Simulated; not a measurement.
# NbC (Niobocarbide, Fm-3m) under biaxial strain in the (001) plane

Wanted: the shifts of the zone-centre modes of NbC (Niobocarbide, Fm-3m) with strain.

Method: DFT LDA, scalar-relativistic, plane waves, PAW; PAW set soft_1.

## Step 1: Starting point

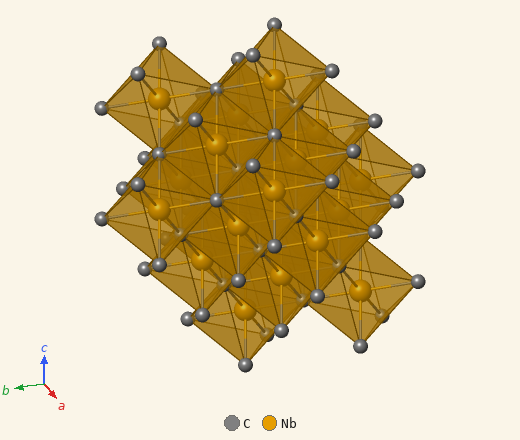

Start, viewed from a free direction; carbon grey, niobium orange. 2×1×1 cells are drawn. This picture shows the conventional cell, with its axes. Some periodic images of atoms are drawn too.

Coordinates:

```cif
data_structure
_symmetry_space_group_name_H-M 'Fm-3m'
_symmetry_Int_Tables_number 225
_cell_length_a 4.4691
_cell_length_b 4.4691
_cell_length_c 4.4691
_cell_angle_alpha 90.000
_cell_angle_beta 90.000
_cell_angle_gamma 90.000
_cell_volume 89.26
loop_
_atom_site_label
_atom_site_type_symbol
_atom_site_symmetry_multiplicity
_atom_site_Wyckoff_symbol
_atom_site_fract_x
_atom_site_fract_y
_atom_site_fract_z
_atom_site_occupancy
C1 C 4 b 0.50000 0.00000 0.00000 1
Nb1 Nb 4 a 0.00000 0.00000 0.00000 1
```

## Step 2: A rough relaxation first

The start is far from rest, so a relaxation with loose tolerances brings it close first.

Contents of input.yaml:

```yaml
crystal:
  lattice:
    - [0.0, 2.23455, 2.23455]
    - [2.23455, 0.0, 2.23455]
    - [2.23455, 2.23455, 0.0]
  atoms:
    - { symbol: C, position: [0.5, 0.5, 0.5] }
    - { symbol: Nb, position: [0.0, 0.0, 0.0] }
kpoints:
  mp_grid: { grid: [8, 8, 8] }
hamiltonian:
  xc: lda
  pseudopotentials: { kind: paw, paw: { folder: soft_1 }, xc_functional: pbe }
scf:
  occupations: { method: gaussian, width: 0.1 }
output:
  forces: true
  stress: true
  eigenvalues: true
relax:
  adjacent_minimum: "off"
  f_tol: 0.05
  max_steps: 80
  cell: { stress_tol: 0.5 }
```

On the command line:

```
> dft run input.yaml --threads 4 --pin off --max-ram 10240MiB --backend cpu --events-out ev --progress --plain --runs-dir out
```

Numbers of over 12 decimals in the logs are rounded to 6 here.

The program printed:

```text
The last accepted step is kept in <dir> (removed where the run ends without a failure and the disk answers)
Engine: dft, aarch64-unknown-linux-gnu
Pseudopotentials: kind: paw
Pseudopotential: C, paw, valence charge 4, recommended cutoff 420 eV (normal), soft_1/C.paw
Pseudopotential: Nb, paw, valence charge 13, recommended cutoff 420 eV (normal), soft_1/Nb.paw
Functional definition: SPW92
[...]
--- Relaxed structure (3 steps of the walk, 3 accepted, 1 SCFs on fresh bases) ---
  F+E_penalty+E_count = -4686.86165543 eV   max|allowed force component| = 1.617e-29 eV/Å   (the final SCF, on the basis selected at the relaxed cell)
  cell:  # Å, volume = 21.7095 Å³
    - [0, 2.214149, 2.214149]
    - [2.214149, 0, 2.214149]
    - [2.214149, 2.214149, 0.0]
  atoms:
    - { symbol: C, position: [0.500000, 0.500000, 0.500000] }
    - { symbol: Nb, position: [0, 0, 0] }
[key lines of the parts left out:]
SCF converged after 7 iterations
Free energy (F): -4686.861655 eV
Fermi energy:    19.254698 eV
P = ⅓ Tr σ = -0.2707 GPa (-2.707 kbar)
```

Run time: 1.3 s. Hardware: 4 threads of Arm Neoverse V1, shared host; peak memory 0.28 GiB; 4 s of CPU time.

Step by step:

| step | energy less that of the first step (eV) | largest force component (eV/Å) | pressure (GPa) | volume (Å³) |
| --- | --- | --- | --- | --- |
| 1 | 0.0000 | 0.0000 | -8.89 | 22.32 |
| 2 | -0.0133 | 0.0000 | 5.28 | 21.37 |
| 3 | -0.0183 | 0.0000 | -0.23 | 21.71 |
| 4* | -0.0177 | 0.0000 | -0.27 | 21.71 |

Relaxation steps marked * repeat the geometry before them on a plane-wave basis chosen anew for their cell, so energy and pressure can jump there.

The run keeps the 48 symmetry operations that it works with, so distortions that break them were not tested.

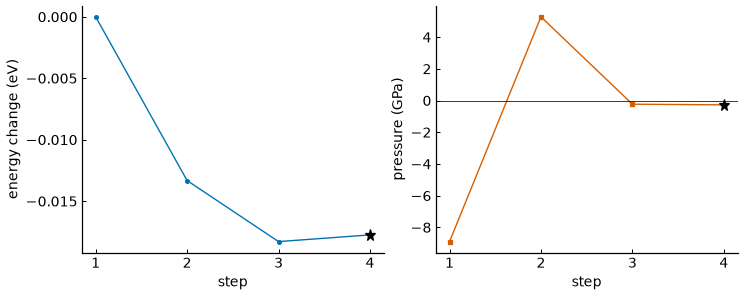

Energy and pressure along the relaxation. Stars mark steps on a basis chosen anew.

| conventional cell, symmetrised | before | after | change |
| --- | --- | --- | --- |
| a (Å) | 4.469 | 4.428 | -0.9 % |
| b (Å) | 4.469 | 4.428 | -0.9 % |
| c (Å) | 4.469 | 4.428 | -0.9 % |
| volume (Å³/atom) | 11.16 | 10.85 | -2.7 % |

Final coordinates:

```xyz
2
Lattice="0.0000 2.2141 2.2141 2.2141 0.0000 2.2141 2.2141 2.2141 0.0000" Properties=species:S:1:pos:R:3 pbc="T T T"
C     2.2141    2.2141    2.2141
Nb    0.0000    0.0000    0.0000
```

This step gave:

```yaml
pressure: -0.2707 GPa
volume_per_atom: 10.85 Å³
gap_on_the_k_mesh: 0 eV
```

In this step the volume went from 11.16 to 10.85 Å³/atom.

## Step 3: Relaxation

The cell and atoms are relaxed, since residual forces and stress would shift the frequencies.

input.yaml, the sections that differ from step 2:

```yaml
crystal:
  lattice:
    - [0.0, 2.2141489242, 2.2141489242]
    - [2.2141489242, 0.0, 2.2141489242]
    - [2.2141489242, 2.2141489242, 0.0]
  atoms:
    - { symbol: C, position: [0.5, 0.5, 0.5] }
    - { symbol: Nb, position: [0.0, 0.0, 0.0] }
kpoints:
  mp_grid: { grid: [16, 16, 16] }
output:
  forces: true
  stress: true
  eigenvalues: true
  write_density: true
  write_potential: true
  elf: true
  volumetric_format: npy
relax:
  adjacent_minimum: "off"
  f_tol: 0.005
  max_steps: 80
  cell: { stress_tol: 0.05 }
# hamiltonian, scf: as in step 2
```

The program printed:

```text
[...]
Crystal: 2 atoms, lattice volume = 21.710 Å³
Basis set: ecut = 420 eV, 411 PW (Γ)
Bands: 13, of which v1, the nominal top of the filled ones, is band 9 counted from 1 (8 counted from 0)
Symmetry: 48 space group operations
[...]
k-points: 145 of 4096
[...]
SCF iter   1: F=—  HF=-4689.125783 eV  |F-HF|=—  |Δ(HF+E_count)|=         —  Δρ=1.68e-1  dr2=8.72e0  ethr=3.10e-3  ⟨swp⟩=5.0  Hψ=9159  notcnv=0
[...]
SCF iter   7: F=-4686.868574 eV  HF=-4686.868574 eV  |F-HF|=4.45e-10  |Δ(HF+E_count)|=   1.73e-8  Δρ=3.27e-6  dr2=1.49e-9  ethr=5.88e-10  ⟨swp⟩=9.7  Hψ=11962  notcnv=0
SCF 1 converged in 7 iterations: F = -4686.868574 eV  dr2 = 1.49e-9
[...]
relax step   1: F+E_penalty+E_count = -4686.86857356 eV  Δ(F+E_penalty+E_count) = +0.000e0 eV  max|allowed force component| = 4.667e-30 eV/Å  Δτ_max = 0.0000 Å  P = -0.296 GPa  Ω = 21.710 Å³  (7 SCF iters, dr2 threshold 1.00e-7 eV, accepted)
Crystal: 2 atoms, lattice volume = 21.681 Å³
[...]
SCF iter   6: F=-4686.868618 eV  HF=-4686.868618 eV  |F-HF|=9.09e-13  |Δ(HF+E_count)|=  2.73e-12  Δρ=6.16e-8  dr2=1.02e-12  ethr=1.00e-12  ⟨swp⟩=4.0  Hψ=7460  notcnv=0
SCF 2 converged in 6 iterations: F = -4686.868618 eV  dr2 = 1.02e-12
relax step   2: F+E_penalty+E_count = -4686.86861844 eV  Δ(F+E_penalty+E_count) = -4.489e-5 eV  max|allowed force component| = 2.465e-30 eV/Å  Δτ_max = 0.0000 Å  P = +0.141 GPa  Ω = 21.681 Å³  energy of the carried Pulay correction = +3.109e-5 eV  (6 SCF iters, dr2 threshold 2.00e-7 eV, accepted)
Crystal: 2 atoms, lattice volume = 21.690 Å³
[...]
SCF iter   6: F=-4686.868612 eV  HF=-4686.868612 eV  |F-HF|=9.09e-13  |Δ(HF+E_count)|=  9.09e-13  Δρ=2.22e-8  dr2=1.24e-13  ethr=1.00e-12  ⟨swp⟩=3.5  Hψ=6607  notcnv=0
SCF 3 converged in 6 iterations: F = -4686.868612 eV  dr2 = 1.24e-13
relax step   3: F+E_penalty+E_count = -4686.86861244 eV  Δ(F+E_penalty+E_count) = +6.007e-6 eV  max|allowed force component| = 1.167e-30 eV/Å  Δτ_max = 0.0000 Å  P = -0.000 GPa  Ω = 21.690 Å³  energy of the carried Pulay correction = +2.107e-5 eV  (6 SCF iters, accepted)
[...]
SCF iter   1: F=—  HF=-4686.868605 eV  |F-HF|=—  |Δ(HF+E_count)|=         —  Δρ=1.32e-6  dr2=2.25e-10  ethr=2.90e-8  ⟨swp⟩=3.2  Hψ=15048  notcnv=0
eigensolver tolerance schedule: the retry pair's looser diagonalisation over-reported the residual by 21939.24 of it (diagonalisation noise at 0.26 of the residual, at the tolerance the schedule requests for it); recorded, not acted on — ethr = c·dr2/N_el stays at c = 1.0e-1
[...]
SCF iter   2: F=—  HF=-4686.868604 eV  |F-HF|=—  |Δ(HF+E_count)|=   9.37e-7  Δρ=5.82e-7  dr2=1.91e-11  ethr=1.32e-12  ⟨swp⟩=3.0  Hψ=3887  notcnv=0
[...]
SCF iter   7: F=-4686.868604 eV  HF=-4686.868604 eV  |F-HF|=9.09e-13  |Δ(HF+E_count)|=  2.73e-12  Δρ=8.54e-10  dr2=1.63e-16  ethr=1.00e-12  ⟨swp⟩=1.9  Hψ=4750  notcnv=0
SCF 4 converged in 7 iterations: F = -4686.868604 eV  dr2 = 1.63e-16
relax step   4: F+E_penalty+E_count = -4686.86860383 eV  Δ(F+E_penalty+E_count) = +8.606e-6 eV  max|allowed force component| = 1.972e-30 eV/Å  Δτ_max = 0.0000 Å  P = -0.002 GPa  Ω = 21.690 Å³  stress off target by 1.53e-3 GPa  SCF on the basis re-selected at this cell (its energy is not comparable with the rows above)  (7 SCF iters)
[...]
SCF converged after 7 iterations
Free energy (F): -4686.868604 eV
[...]
Internal energy: -4686.865032 eV  (E = F + TS)
E sigma→0 (E₀):  -4686.866818 eV
Entropy (-TS):   -0.003571 eV (-1.786 meV/atom)
Fermi energy:    19.111644 eV
[...]
--- Stress (GPa, compression-positive) ---
       -0.001532      -0.000000      -0.000000
       -0.000000      -0.001532       0.000000
       -0.000000      -0.000000      -0.001532
  P = ⅓ Tr σ = -0.0015 GPa (-0.015 kbar)
--- Band table (eV; the first three rows and the last of 145) ---
  k-point 0: bands = [... 5 lower, 17.7524, 17.7524, 17.7524, 18.9001, 18.9001, 18.9001, 19.5130, 19.5130]
  k-point 1: bands = [... 5 lower, 17.2873, 17.5896, 17.5896, 18.3017, 18.3017, 19.1751, 20.4776, 20.4776]
  k-point 2: bands = [... 5 lower, 16.3961, 16.7928, 16.7928, 18.3716, 18.3716, 19.5686, 21.8038, 21.8038]
  k-point 144: bands = [... 5 lower, 14.3861, 14.7012, 14.7012, 20.7188, 20.7188, 22.5283, 24.5471, 24.8879]
--- Relaxed structure (3 steps of the walk, 3 accepted, 1 SCFs on fresh bases) ---
[...]
cell:  # Å, volume = 21.6903 Å³
    - [0, 2.213495, 2.213495]
    - [2.213495, 0, 2.213495]
    - [2.213495, 2.213495, 0]
  atoms:
    - { symbol: C, position: [0.5, 0.5, 0.5] }
    - { symbol: Nb, position: [0, 0, 0] }
```

It took 3.4 s on 4 threads; peak memory 0.34 GiB; 12 s of CPU time.

Little changed from the start: no atom moved by 0.005 Å and no cell edge by 0.1 %.

Numbers from this step:

- pressure: -0.001532 GPa

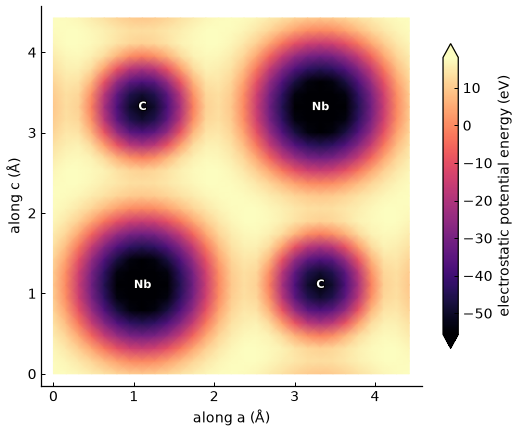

Electrostatic potential energy in the ac plane of the conventional cell at fractional y = 0.000, with atoms of C and Nb within 0.2 Å of it. With pseudopotentials it is smooth inside the atoms' cores, unlike the true potential. The map starts off the cell's origin, so that atoms lie inside it.

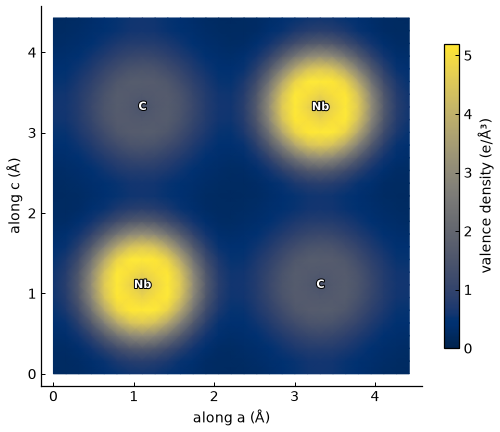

Valence density in the ac plane of the conventional cell at fractional y = 0.000, with atoms of C and Nb within 0.2 Å of it. It is the smooth field of the valence electrons, not physical close to the nuclei. The map starts off the cell's origin, so that atoms lie inside it.

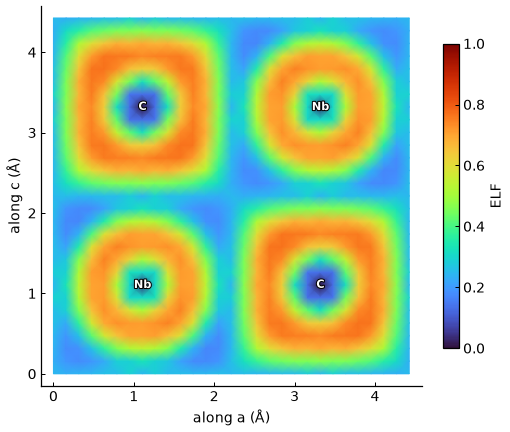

ELF in the ac plane of the conventional cell at fractional y = 0.000, with atoms of C and Nb within 0.2 Å of it. It is the smooth field of the valence electrons, not physical close to the nuclei. The map starts off the cell's origin, so that atoms lie inside it.

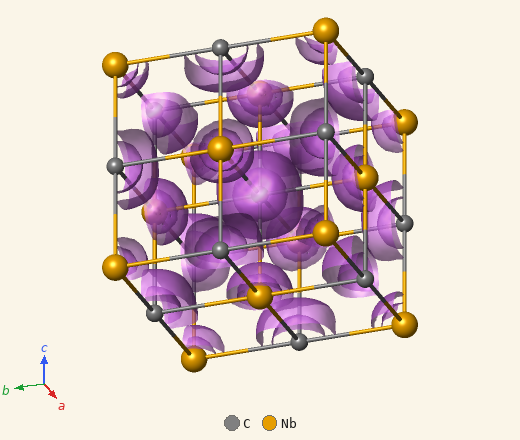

Surface of ELF = 0.7.

In this step the volume went from 10.85 to 10.85 Å³/atom.

## Step 4: Tight relaxation

Phonons need small forces and stress, so the relaxation is finished with tight tolerances on 16×16×16 k points.

input.yaml, the sections that differ from step 3:

```yaml
crystal:
  lattice:
    - [0.0, 2.2134952015, 2.2134952015]
    - [2.2134952015, 0.0, 2.2134952015]
    - [2.2134952015, 2.2134952015, 0.0]
  atoms:
    - { symbol: C, position: [0.5, 0.5, 0.5] }
    - { symbol: Nb, position: [0.0, 0.0, 0.0] }
scf:
  occupations: { method: methfessel_paxton, width: 0.2 }
output:
  forces: true
  stress: true
  eigenvalues: true
relax:
  adjacent_minimum: "off"
  f_tol: 0.001
  max_steps: 60
  cell: { stress_tol: 0.01 }
# kpoints, hamiltonian: as in step 3
```

The program printed:

```text
[...]
Crystal: 2 atoms, lattice volume = 21.690 Å³
Basis set: ecut = 420 eV, 411 PW (Γ)
Bands: 13, of which v1, the nominal top of the filled ones, is band 9 counted from 1 (8 counted from 0)
Symmetry: 48 space group operations
[...]
k-points: 145 of 4096
[...]
k-point 144: bands = [... 5 lower, 14.3873, 14.7025, 14.7025, 20.7203, 20.7203, 22.5300, 24.5490, 24.8900, ... 4 higher]
--- Relaxed structure (2 steps of the walk, 2 accepted, 1 SCFs on fresh bases) ---
[...]
cell:  # Å, volume = 21.6888 Å³
    - [0, 2.213445, 2.213445]
    - [2.213445, 0, 2.213445]
    - [2.213445, 2.213445, 0]
  atoms:
    - { symbol: C, position: [0.5, 0.5, 0.5] }
    - { symbol: Nb, position: [0, 0, 0] }
[key lines of the parts left out:]
SCF converged after 4 iterations
Free energy (F): -4686.866818 eV
Fermi energy:    19.119380 eV
P = ⅓ Tr σ = 0.0073 GPa (0.073 kbar)
```

It took 2.8 s on 4 threads; peak memory 0.35 GiB; 10 s of CPU time.

Little changed from the start: no atom moved by 0.005 Å and no cell edge by 0.1 %.

This step gave:

```yaml
pressure: 0.007307 GPa
volume_per_atom: 10.84 Å³
```

The forces vanish by symmetry and the pressure is 0.007 GPa, within the tolerances set. The cell now holds 10.84 Å³/atom.

## Step 5: Modes at rest

Phonons follow from the second derivative of the energy, found here by linear response.

The modes at rest are the reference of the series.

input.yaml, the sections that differ from step 4:

```yaml
crystal:
  lattice:
    - [0.0, 2.2134451066, 2.2134451066]
    - [2.2134451066, 0.0, 2.2134451066]
    - [2.2134451066, 2.2134451066, 0.0]
  atoms:
    - { symbol: C, position: [0.5, 0.5, 0.5] }
    - { symbol: Nb, position: [0.0, 0.0, 0.0] }
output:
  eigenvalues: true
phonons:
  method: dfpt
# kpoints, hamiltonian, scf: as in step 4
# relax: removed
```

The program printed:

```text
[...]
Crystal: 2 atoms, lattice volume = 21.689 Å³
Basis set: ecut = 420 eV, 411 PW (Γ), exchange–correlation on 48×48×48 points (8 copies of the dense FFT grid, shifted against one another)
Bands: 13, of which v1, the nominal top of the filled ones, is band 9 counted from 1 (8 counted from 0)
Symmetry: 48 space group operations
k-points: 349 of 4096 (irreducible under 8 space group operations, time reversal used)
[...]
SCF iter   1: F=—  HF=-4689.125386 eV  |F-HF|=—  |Δ(HF+E_count)|=         —  Δρ=1.68e-1  dr2=8.72e0  ethr=3.10e-3  ⟨swp⟩=5.0  Hψ=48777  notcnv=0  defer=4
[...]
SCF iter   9: F=-4686.866818 eV  HF=-4686.866818 eV  |F-HF|=5.46e-12  |Δ(HF+E_count)|=  2.73e-12  S|Δr|=    0.00e0  Δρ=1.32e-7  dr2=5.42e-12  ethr=1.00e-12  ⟨swp⟩=10.5  Hψ=29920  notcnv=0
SCF 1 converged in 9 iterations: F = -4686.866818 eV  dr2 = 5.42e-12
[...]
DFPT response loops at Γ: preconditioner auto → Kerker (q_TF=auto, 2.620 Å⁻¹) (partly filled bands, converged f_vac=0.000); β = 1.00, the filter's whole step (`scf.mixing.beta` (0.50) is not read by the response loops under this deck's `scf.mixing.preconditioner`; to damp them name `kerker` or `kerker_dos`, under which they read `scf.mixing.beta`, and type it under 1.00, their step now; both keys bind the ground state too); Broyden in place of MSR1
SCF converged after 9 iterations
[...]
Free energy (F): -4686.866818 eV
[...]
Internal energy: -4686.866613 eV  (E = F + TS)
E sigma→0 (E₀):  -4686.866767 eV
Entropy (-TS):   -0.000205 eV (-0.103 meV/atom)
Fermi energy:    19.119379 eV
Step filling:    the computed levels leave a gap of 0.0000 eV = 0.0 smearing widths at the electron count; against every level under it full and every level over it empty, smearing changes F+E_penalty+E_count by +0.083 meV and its σ→0 estimate by +0.134 meV
[...]
--- Band table (eV; the first three rows and the last of 349) ---
  k-point 0: bands = [... 5 lower, 17.7537, 17.7537, 17.7537, 18.9015, 18.9015, 18.9015, 19.5144, 19.5144, ... 4 higher]
  k-point 1: bands = [... 5 lower, 17.2885, 17.5909, 17.5909, 18.3031, 18.3031, 19.1765, 20.4791, 20.4791, ... 4 higher]
  k-point 2: bands = [... 5 lower, 16.3973, 16.7940, 16.7940, 18.3729, 18.3729, 19.5700, 21.8054, 21.8054, ... 4 higher]
  k-point 348: bands = [... 5 lower, 14.3873, 14.7025, 14.7025, 20.7203, 20.7203, 22.5300, 24.5490, 24.8900, ... 4 higher]
--- Phonons (Γ-DFPT): 2 representative perturbations + reference, on 349 of 4096 k-points (Σ response iterations 6) ---
  k mesh reduced under 8 symmetry operations, with k and −k counted as one. Each operation leaves every solved perturbation unchanged. A smaller set is not used because it would not reduce the number of displacements times k-points to solve
  ASR residual: 9.291e-5 → 0.000e0 eV/Å²; symmetrization residual: 4.130e-8 eV/Å²
  ASR residual per site (eV/Å²): 2.26e-5 9.29e-5
  Γ frequencies (cm⁻¹): 0.00 0.00 0.00 554.57 554.57 554.57
  non-analytic LO–TO correction: not included (Born effective charges unavailable; polar crystals: no LO–TO splitting at Γ)
```

Elapsed: 8.9 s, on 4 threads; peak memory 0.58 GiB.

Numbers from this step:

- sum-rule residual before enforcement: 9.29e-5 eV/Å²
- point group: m-3m
- highest optical mode at the zone centre (no LO-TO term): 554.6 cm⁻¹
- lowest optical zone-centre mode: 554.6 cm⁻¹

Patterns of degenerate modes are one choice out of their space. Modes at Γ, with each element's share of the kinetic energy:

| mode | frequency (cm⁻¹) | symmetry | C % | Nb % |
| --- | --- | --- | --- | --- |
| 1 | 0.0 | acoustic | 11 | 89 |
| 2 | 0.0 | acoustic | 11 | 89 |
| 3 | 0.0 | acoustic | 11 | 89 |
| 4 | 554.6 | T1u | 89 | 11 |
| 5 | 554.6 | T1u | 89 | 11 |
| 6 | 554.6 | T1u | 89 | 11 |

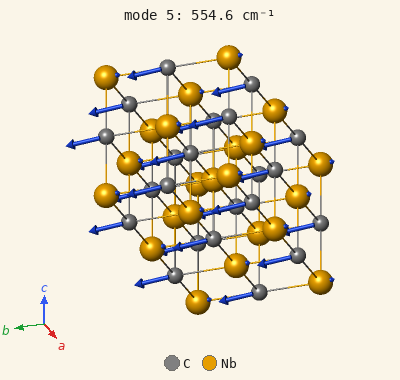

Displacement patterns of mode 5 at Γ; arrows are exaggerated. 2×1×1 conventional cells are drawn. Some periodic images of atoms are drawn too.

Before it was imposed, the acoustic sum rule was missed by 9.3e-5 eV/Å². Small misses are needed for a sound result but don't prove that mesh and cutoff are converged. The lowest optical mode is real, 555 cm⁻¹.

## Step 6: A member of the series: biaxial strain of +4 % in the (001) plane

The cell takes a biaxial strain of +4 % in the (001) plane. The strained lengths are held, while the rest of the cell and the atoms relax.

input.yaml, the sections that differ from step 5:

```yaml
crystal:
  lattice:
    - [0.0, 2.3019829109, 2.1918534849]
    - [2.3019829109, 0.0, 2.1918534849]
    - [2.3019829109, 2.3019829109, 0.0]
  atoms:
    - { symbol: C, position: [0.5, 0.5, 0.5] }
    - { symbol: Nb, position: [0.0, 0.0, 0.0] }
  conventional_axes: [[-1, 1, 1], [1, -1, 1], [1, 1, -1]]
output:
  forces: true
  stress: true
  eigenvalues: true
relax:
  adjacent_minimum: "off"
  f_tol: 0.001
  max_steps: 60
  cell: { stress_tol: 0.01, fix: [a, b, gamma] }
# kpoints, hamiltonian, scf: as in step 5
# phonons: removed
```

The program printed:

```text
[...]
Crystal: 2 atoms, lattice volume = 23.230 Å³
Basis set: ecut = 420 eV, 459 PW (Γ)
Bands: 13, of which v1, the nominal top of the filled ones, is band 9 counted from 1 (8 counted from 0)
Symmetry: 16 space group operations
[...]
k-points: 349 of 4096
[...]
k-point 348: bands = [... 5 lower, 13.7313, 14.3931, 16.2761, 16.2761, 19.6991, 20.8153, 20.8153, 24.3736, ... 4 higher]
--- Relaxed structure (4 steps of the walk, 4 accepted, 2 SCFs on fresh bases) ---
[...]
cell:  # Å, volume = 23.1533 Å³
    - [0.0, 2.3019829109, 2.184633]
    - [2.3019829109, 0.0, 2.184633]
    - [2.3019829109, 2.3019829109, 0.0]
  atoms:
    - { symbol: C, position: [0.5, 0.5, 0.5] }
    - { symbol: Nb, position: [0, 0, 0] }
[key lines of the parts left out:]
SCF converged after 5 iterations
Free energy (F): -4686.711000 eV
Fermi energy:    17.795008 eV
P = ⅓ Tr σ = -17.3077 GPa (-173.077 kbar)
```

Wall time 11 s (4 threads); peak memory 0.42 GiB; 42 s of CPU time.

Relaxation path:

| step | energy less that of the first step (eV) | largest force component (eV/Å) | pressure (GPa) | volume (Å³) |
| --- | --- | --- | --- | --- |
| 1 | 0.0000 | 0.0000 | -18.34 | 23.23 |
| 2 | -0.0007 | 0.0000 | -17.19 | 23.15 |
| 3 | -0.0007 | 0.0000 | -17.31 | 23.15 |
| 4* | -0.0006 | 0.0000 | -17.31 | 23.15 |
| 5 | -0.0006 | 0.0000 | -17.31 | 23.15 |
| 6* | -0.0006 | 0.0000 | -17.31 | 23.15 |

Relaxation steps marked * repeat the geometry before them on a plane-wave basis chosen anew for their cell, so energy and pressure can jump there.

The run keeps the 16 symmetry operations that it works with, so distortions that break them were not tested.

| conventional cell, symmetrised | before | after | change |
| --- | --- | --- | --- |
| a (Å) | 3.255 | 3.255 | +0.0 % |
| b (Å) | 3.255 | 3.255 | +0.0 % |
| c (Å) | 4.384 | 4.369 | -0.3 % |
| volume (Å³/atom) | 11.61 | 11.58 | -0.3 % |

The relaxed structure:

```xyz
2
Lattice="0.0000 2.3020 2.1846 2.3020 0.0000 2.1846 2.3020 2.3020 0.0000" Properties=species:S:1:pos:R:3 pbc="T T T"
C     2.3020    2.3020    2.1846
Nb    0.0000    0.0000    0.0000
```

This step gave:

```
pressure        : -17.31 GPa
volume per atom : 11.58 Å³
```

The forces vanish by symmetry.

The cell shrank by 0.3 % in volume.

(Part 1 of 2 ends here.)

[Logs are printed without paths, hosts, clocks, repeated set-up lines and the standing remarks that a program may print on its own settings, such as how far it seeks lower states.]

[Hosts, paths, dates, database ids (printed as entryN), source tags and the programs' standing remarks are cut or masked in the printed files.]
